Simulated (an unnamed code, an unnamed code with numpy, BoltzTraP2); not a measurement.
# Carriers in AlP, part 3 of 3

Aim: where do the bands of AlP have their extrema, how heavy are electrons and holes, and what Seebeck coefficient follows?

unnamed code; DFT LDA, scalar-relativistic, plane waves, PAW.

So far, gap on the ground-state mesh (eV): step 2 (a first look on a coarse mesh) 1.43; step 3 (k-mesh 8×8×8, smearing width 0.02 eV) 1.44; step 5 (k-mesh 8×8×8, smearing width 0.01 eV, other band count) 1.44.

The database entry behind the starting cell differs from later determinations by our own check (0.1 to 0.3 % short, probably kX units), so it need not match the best structure at ambient conditions.

### 7. The same bands in BoltzTraP2 (continued)

Resolved: 1.6 or more steps of the interpolation mesh to the thermal or Fermi wavevector, and some 400 points in the thermal shell; interpolated between the rows of .condtens and .halltens to the stated doping; x, y and z agree. Transport, by row:

```
T (K)  doping (cm^-3, + holes)  mu - E_VBM (eV)  S x (uV/K)  sigma/tau x (1/(Ω m s))  kappa_e/tau x (W/(m K s))  R_H xyz, B along z (cm³/C)  resolved by the mesh
  300                 -1.00e21            1.844       -27.3                  6.41e19                    4.72e14                    -0.00466                   yes
  300                 -3.00e20            1.635       -51.8                  2.21e19                    1.56e14                     -0.0182                    no
  300                 -1.00e20            1.532      -100.8                  8.04e18                    5.14e13                     -0.0561                    no
  300                 -3.00e19            1.468      -176.2                  2.46e18                    1.49e13                      -0.194                    no
  300                 -1.00e19            1.429      -261.3                  8.28e17                    4.78e12                      -0.586                    no
  300                 -1.00e18            1.364      -455.3                  8.29e16                    4.67e11                       -5.89                    no
  300                  1.00e18           0.1159       606.3                  5.28e16                    2.49e11                        5.45                   yes
  300                  1.00e19           0.0556         408                  5.29e17                    2.52e12                       0.542                   yes
  300                  3.00e19           0.0254       313.7                  1.59e18                    7.66e12                       0.179                   yes
  300                  1.00e20          -0.0119       211.9                  5.26e18                    2.66e13                      0.0522                   yes
  300                  3.00e20          -0.0581       125.7                  1.51e19                    8.78e13                      0.0168                    no
  300                  1.00e21          -0.1492        63.2                  4.60e19                    3.10e14                     0.00469                   yes
  600                 -1.00e21            1.836       -56.8                  6.40e19                    9.17e14                     -0.0046                   yes
  600                 -3.00e20            1.623      -101.2                  2.16e19                    2.84e14                     -0.0178                   yes
  600                 -1.00e20            1.508      -169.3                  7.69e18                    9.19e13                     -0.0554                    no
  600                 -3.00e19            1.422      -261.5                  2.36e18                    2.70e13                      -0.188                   yes
  600                 -1.00e19            1.358      -352.5                  7.92e17                    8.90e12                      -0.567                   yes
  600                 -1.00e18            1.236      -549.2                  7.94e16                    8.85e11                       -5.69                   yes
  600                  1.00e18           0.2877       685.1                  4.90e16                    5.02e11                        5.03                   yes
  600                  1.00e19            0.168         487                  4.90e17                    5.05e12                       0.503                   yes
  600                  3.00e19           0.1098       392.8                  1.47e18                    1.52e13                       0.167                   yes
  600                  1.00e20           0.0429       290.7                  4.85e18                    5.15e13                      0.0497                   yes
  600                  3.00e20          -0.0275       201.5                  1.43e19                    1.60e14                      0.0163                   yes
  600                  1.00e21           -0.136       117.4                  4.50e19                    5.60e14                     0.00466                   yes
  900                 -1.00e21            1.823       -84.4                  6.36e19                    1.34e15                    -0.00452                   yes
  900                 -3.00e20              1.6      -143.3                  2.10e19                    4.03e14                     -0.0173                   yes
  900                 -1.00e20            1.468      -220.1                  7.35e18                    1.32e14                      -0.054                   yes
  900                 -3.00e19            1.356      -316.7                  2.25e18                    3.90e13                      -0.183                   yes
  900                 -1.00e19            1.266      -409.3                  7.53e17                    1.29e13                       -0.55                   yes
  900                 -1.00e18            1.085      -606.2                  7.55e16                    1.35e12                       -5.51                   yes
  900                  1.00e18           0.4789       735.5                  4.66e16                    8.46e11                        4.81                   yes
  900                  1.00e19           0.2999       538.7                  4.65e17                    7.44e12                       0.482                   yes
  900                  3.00e19           0.2135       444.4                  1.39e18                    2.24e13                        0.16                   yes
  900                  1.00e20           0.1162       341.9                  4.62e18                    7.50e13                      0.0479                   yes
  900                  3.00e20           0.0198       250.7                  1.37e19                    2.28e14                      0.0158                   yes
  900                  1.00e21          -0.1121         159                  4.41e19                    7.87e14                     0.00456                   yes
```

Where its mesh resolves the carriers it lies within 2 µV/K of the own sums, in the mean over directions.

### 8. Transport again, with the gap or the interpolation changed

Another number of star functions tests whether the interpolation has settled.

This step: DFT LDA, scalar-relativistic, plane waves, PAW (unnamed code with numpy post-processing).

Numbers from this step:

- hole density-of-states mass at 300 K: 2.32 m_e, all valleys
- electron density-of-states mass at 300 K: 0.769 m_e, all valleys; rough where light

Mean of the diagonal. The Seebeck coefficient by n-type doping:

```
n-type doping (cm^-3)  300 K (μV/K)  600 K (μV/K)  900 K (μV/K)
               1.0e17          -654          -747          -756
               1.0e18          -456          -548          -606
               3.0e18          -362          -454          -512
               1.0e19          -261          -352          -409
               3.0e19          -176          -261          -316
               1.0e20         -98.3          -169          -220
               3.0e20           -53          -102          -144
               1.0e21         -28.2         -56.6         -84.2
```

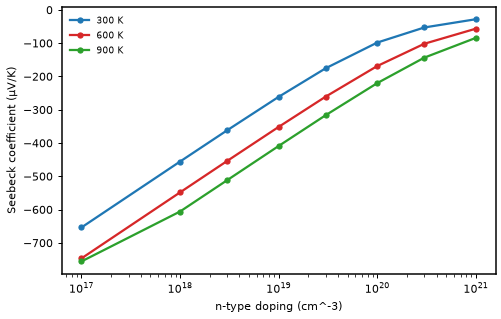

Seebeck coefficient, plotted against n-type doping.

Mean of the diagonal. The Seebeck coefficient by p-type doping:

```csv
p-type doping (cm^-3),300 K (μV/K),600 K (μV/K),900 K (μV/K)
1.0e17,804,884,816
1.0e18,605,686,736
3.0e18,511,591,643
1.0e19,407,488,539
3.0e19,313,394,445
1.0e20,212,292,342
3.0e20,128,202,251
1.0e21,64.3,118,159
```

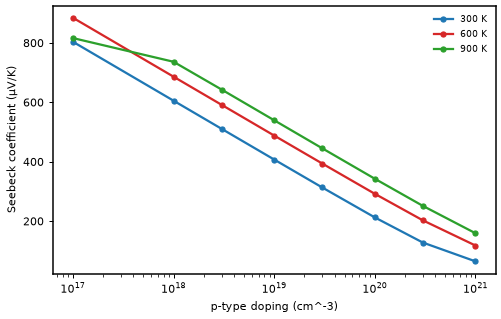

Seebeck coefficient against p-type doping.

Settings: bands on 20×20×20 points, 3700 star functions (12 a point), sums on 120×120×120; no shift of the gap.

For p-type 1e18 cm⁻³ at 900 K the Seebeck coefficient goes from 736 to 736 µV/K.

### 9. Results

| Quantity | Value |
| --- | --- |
| gap | 1.438 eV, indirect |
| valence-band maximum | Γ |
| conduction-band minimum | X |
| electron masses (mₑ) | 0.243, 0.243, 0.78 |
| electron valleys | 3 |
| hole masses along [100], from the top branch down (mₑ) | 0.506, 0.506, 0.186 |
| hole masses along [111], from the top branch down (mₑ) | 1.38, 1.38, 0.131 |
| Seebeck coefficient at 300 K, n-type 1e19 cm⁻³ (x, y, z) | -261, -261, -261 µV/K |
| Seebeck coefficient at 300 K, p-type 1e19 cm⁻³ (x, y, z) | 407, 407, 407 µV/K |

In words: AlP has an indirect gap of 1.44 eV at this level, from Γ to X, with conductivity masses of 0.32 mₑ (from the curvature) for electrons and 0.53 mₑ (thermal average) for holes. The conduction valley is strongly anisotropic: its heaviest mass is 3.2 times its lightest. The valence top is 3-fold degenerate, so holes have several branches whose masses depend on direction. At 1e20 cm⁻³ and 300 K the power factor over τ is larger for holes, by a factor of 3.0; equal relaxation times are assumed, which favours heavy bands. BoltzTraP2 and the finer own interpolation differ by 0 µV/K in the median over 29 shared points, 2 at most. Between 1e17 and 1e18 cm⁻³ the Seebeck coefficient of holes falls by 198 µV/K, the (k/e) ln 10 = 198 µV/K a decade of a non-degenerate gas. Semilocal functionals usually give gaps that are too small, and light masses that are too light along with them. Without spin–orbit coupling the valence top is threefold; the coupling would split off one band and change the heavy-hole masses.

Wall times in the study that this comes from, which may hold more runs than are used here (AlP, 2 atoms), all on 2 threads of Arm Neoverse V1, shared host:

| program | run | level | k-mesh | cutoff | dense mesh | runs | wall time |
| --- | --- | --- | --- | --- | --- | --- | --- |
| unnamed code | SCF | LDA | 6×6×6 | 420 eV | – | 1 | 1.1 s |
| unnamed code | SCF | LDA | 8×8×8 | 420 eV | – | 1 | 0.97 s |
| unnamed code | SCF, dense-mesh levels and bands, from a saved state | LDA | 8×8×8 | 420 eV | 20×20×20 | 1 | 5 s |
| unnamed code | SCF and states at listed k-points, from a saved state | LDA | 8×8×8 | 420 eV | – | 1 | 2.5 s |
| BoltzTraP2 | BoltzTraP2 interpolation and integration | LDA | – | – | 20×20×20 | 1 | 7.1 s |
| unnamed code | SCF and states at listed k-points | LDA | 8×8×8 | 420 eV | – | 4 | 1.2 to 2.1 s each |
| unnamed code | relaxation of atoms and states at listed k-points | LDA | 8×8×8 | 420 eV | – | 2 | 5.4 to 5.5 s each |
| unnamed code | relaxation of atoms | LDA | 8×8×8 | 420 eV | – | 1 | 5.3 s |
| unnamed code | DFPT phonons | LDA | 8×8×8 | 420 eV | – | 1 | 13 s |
| unnamed code | SCF | PBE | 8×8×8 | 598.7 eV | – | 1 | 1.4 s |
| unnamed code | SCF, dense-mesh levels and bands, from a saved state | PBE | 8×8×8 | 598.7 eV | 20×20×20 | 1 | 8.8 s |
| unnamed code | SCF and states at listed k-points, from a saved state | PBE | 8×8×8 | 598.7 eV | – | 1 | 4.2 s |
| BoltzTraP2 | BoltzTraP2 interpolation and integration | PBE | – | – | 20×20×20 | 1 | 6.4 s |

[Launcher and loader lines and one remark on files are left out of these logs.]

[Logs are printed without paths, hosts, clocks, repeated set-up lines and the standing remarks that a program may print on its own settings, such as how far it seeks lower states.]

[Hosts, paths, dates, database ids (printed as entryN), source tags and the programs' standing remarks are cut or masked in the printed files.]
